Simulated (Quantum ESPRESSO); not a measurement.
# NaI (Fm-3m): the LO frequency by hand

How high does the longitudinal optical mode of NaI (Fm-3m) lie, given the transverse one, the Born charge and ε∞?

Calculated with Quantum ESPRESSO 7.5; DFT LDA, scalar-relativistic, plane waves, PseudoDojo norm-conserving pseudopotentials.

**1. Set-up**

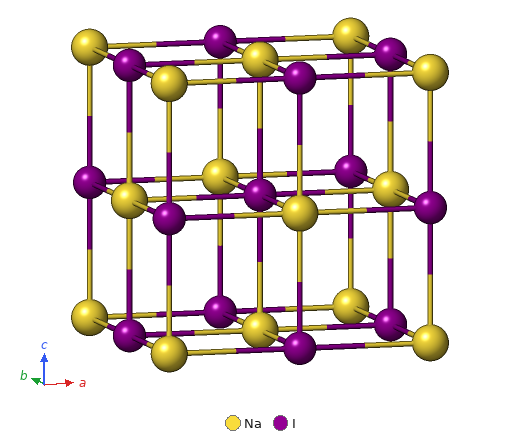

The starting structure, seen slightly off an axis (sodium yellow, iodine purple). This picture shows the conventional cell, with its axes. Some periodic images of atoms are drawn too.

This is the cell after its relaxation at this level of theory, not the database cell from which that began.

**2. What the response run gave**

A linear-response run on the relaxed cell, with the response to an electric field; only its zone-centre results are used. Cutoff 88 Ry, k mesh 6×6×6.

The log of the run:

```text
[banners, grids, parts of the stress and lines that vanish by symmetry left out]
Program PHONON v.7.5
     Reading xml data from directory:

[...]
Exchange-correlation= PW
                           (   1   4   0   0   0   0   0)
[...]
kinetic-energy cut-off    =      88.0000  Ry
     charge density cut-off    =     352.0000  Ry
     convergence threshold     =      1.0E-18
[...]
Exchange-correlation= PW
                           (   1   4   0   0   0   0   0)
[...]
q = (   0.0000000   0.0000000   0.0000000 )
     49 Sym.Ops. (with q -> -q+G )
     G cutoff =  624.4931  (  45911 G-vectors)     FFT grid: ( 50, 50, 50)
     number of k points=    16
[...]
Mode symmetry, O_h (m-3m)  point group:
[...]
Dielectric constant
[...]
End of electric fields calculation
          Dielectric constant in cartesian axis
          (       3.670238129      -0.000000000      -0.000000000 )
          (      -0.000000000       3.670238129      -0.000000000 )
          (      -0.000000000      -0.000000000       3.670238129 )
          Effective charges (d Force / dE) in cartesian axis without acoustic sum rule applied (asr)
           atom    1  Na    Mean Z*:        1.16737
      Ex  (        1.16737       -0.00000        0.00000 )
      Ey  (       -0.00000        1.16737        0.00000 )
      Ez  (       -0.00000        0.00000        1.16737 )
           atom    2  I     Mean Z*:       -1.17944
      Ex  (       -1.17944        0.00000        0.00000 )
      Ey  (        0.00000       -1.17944       -0.00000 )
      Ez  (       -0.00000        0.00000       -1.17944 )
          Effective charges Sum: Mean:       -0.01207
[...]
Effective charges (d Force / dE) in cartesian axis with asr applied:
           atom    1  Na    Mean Z*:        1.17341
[...]
atom    2  I     Mean Z*:       -1.17341
[...]
Representation #   1 modes #   1   2   3
[...]
End of self-consistent calculation
     Convergence has been achieved
     Representation #   2 modes #   4   5   6
[...]
End of self-consistent calculation
     Convergence has been achieved
[...]
Dielectric constant in cartesian axis
          (       3.670238129      -0.000000000      -0.000000000 )
          (      -0.000000000       3.670238129      -0.000000000 )
          (      -0.000000000      -0.000000000       3.670238129 )
          Effective charges (d Force / dE) in cartesian axis without acoustic sum rule applied (asr)
           atom    1  Na    Mean Z*:        1.16737
      Ex  (        1.16737       -0.00000        0.00000 )
      Ey  (       -0.00000        1.16737        0.00000 )
      Ez  (       -0.00000        0.00000        1.16737 )
           atom    2  I     Mean Z*:       -1.17944
      Ex  (       -1.17944        0.00000        0.00000 )
      Ey  (        0.00000       -1.17944       -0.00000 )
      Ez  (       -0.00000        0.00000       -1.17944 )
          Effective charges Sum: Mean:       -0.01207
[...]
Effective charges (d Force / dE) in cartesian axis with asr applied:
           atom    1  Na    Mean Z*:        1.17341
[...]
atom    2  I     Mean Z*:       -1.17341
[...]
q = (    0.000000000   0.000000000   0.000000000 )
[...]
freq (    1) =       0.111106 [THz] =       3.706087 [cm-1]
     freq (    2) =       0.111106 [THz] =       3.706087 [cm-1]
     freq (    3) =       0.111106 [THz] =       3.706087 [cm-1]
     freq (    4) =       3.911724 [THz] =     130.481063 [cm-1]
     freq (    5) =       3.911724 [THz] =     130.481063 [cm-1]
     freq (    6) =       3.911724 [THz] =     130.481063 [cm-1]
[...]
Mode symmetry, O_h (m-3m)  point group:
     freq (   1-   3) =          3.7  [cm-1]   --> T_1u G_15  G_4- I
     freq (   4-   6) =        130.5  [cm-1]   --> T_1u G_15  G_4- I

   JOB DONE.
```

| quantity | value |
| --- | --- |
| cell volume Ω (Å³) | 61.419 |
| mass of Na (u) | 22.990 |
| mass of I (u) | 126.904 |
| Born charge of Na, raw (e) | 1.167 |
| Born charge of I, raw (e) | -1.179 |
| ε∞ | 3.670 |
| ω(TO) after the sum rule (cm⁻¹) | 130.2 |

**3. The calculation**

The charges must sum to zero over the cell; taking off their mean, -0.006 e, leaves Z* = 1.173 e on Na. In the polar mode Na moves against I, so the reduced mass is μ = 22.99 × 126.90 / 149.89 = 19.464 u.

A longitudinal wave builds up a field that adds to the restoring force: ω(LO)² = ω(TO)² + 4π Z*² / (μ Ω ε∞), in Hartree atomic units. With μ = 35480 electron masses and Ω = 414.48 bohr³ the second term is 3.2057e-07 Ha², or 15442 cm⁻² (1 Ha = 219474.6 cm⁻¹).

So ω(LO) = √(16949 + 15442) = 180.0 cm⁻¹, and by the Lyddane-Sachs-Teller relation ε₀ = ε∞ (ω(LO)/ω(TO))² = 7.01.

**4. Check against the program**

The analysis program adds the same non-analytic term to the full matrix, here for q along (1 0 0).

The log of the run:

```text
[banner, memory and clock lines left out]
Program DYNMAT v.7.5

     Reading Dynamical Matrix from file g.dyn
     ...Force constants read
     ...epsilon and Z* read

     Polarizability (A^3 units)
     multiply by 0.529078 for Clausius-Mossotti correction
        13.051056   -0.000000   -0.000000
        -0.000000   13.051056   -0.000000
        -0.000000   -0.000000   13.051056

     IR activities are in (D/A)^2/amu units

# mode   [cm-1]    [THz]      IR
    1     -0.00   -0.0000    0.0000
    2     -0.00   -0.0000    0.0000
    3      0.00    0.0000    0.0000
    4    130.19    3.9030    1.6321
    5    130.19    3.9030    1.6321
    6    179.97    5.3955    1.6321
```

ε₀ comes from the program's run without a direction of q.

| quantity | by hand | program |
| --- | --- | --- |
| ω(LO) (cm⁻¹) | 180.0 | 180.0 |
| ε₀ | 7.01 | 7.01 |

**5. Summary of results**

```json
{
  "TO mode": "130.2 cm⁻¹",
  "LO mode": "180.0 cm⁻¹",
  "static dielectric constant": "7.014"
}
```

What this shows: The LO mode of NaI (Fm-3m) lies at 180 cm⁻¹, 50 cm⁻¹ above the TO mode; the formula meets the program within 0.1 cm⁻¹, as it must for a cubic crystal with one polar mode. ω(LO)² − ω(TO)² goes with Z*²/ε∞: an error of 5 % in ε∞ would move the LO mode by 2.1 cm⁻¹, and semilocal functionals tend to overestimate ε∞. These are harmonic values at zero temperature, at the volume of this functional, for the structure held cubic; stability elsewhere in the zone is no part of this calculation.

Wall times in the study that this comes from, which may hold more runs than are used here (LDA, NaI, 2 atoms, k-mesh 6×6×6, cutoff 88 Ry), on shared hosts:

| program | run | hardware | runs | wall time |
| --- | --- | --- | --- | --- |
| Quantum ESPRESSO's pw.x | SCF | 4 MPI ranks of Intel Xeon Platinum 8375C at 2.90GHz (Ice Lake) | 1 | 5 s |
| Quantum ESPRESSO's ph.x | phonons by linear response | 4 MPI ranks of Intel Xeon Platinum 8375C at 2.90GHz (Ice Lake) | 1 | 76 s |
| Quantum ESPRESSO's dynmat.x | zone-centre modes, IR and Raman | 1 thread of Intel Xeon Platinum 8375C at 2.90GHz (Ice Lake) | 2 | 0.58 to 0.61 s each |

Each time is that of one step. Some steps read the files of earlier runs, which need not all be listed here.

[Host names and launcher messages were left out of these logs when they were recorded.]

[Logs are printed without paths, hosts, clocks, repeated set-up lines and the standing remarks that a program may print on its own settings, such as how far it seeks lower states.]

[Hosts, paths, dates, database ids (printed as entryN), source tags and the programs' standing remarks are cut or masked in the printed files.]
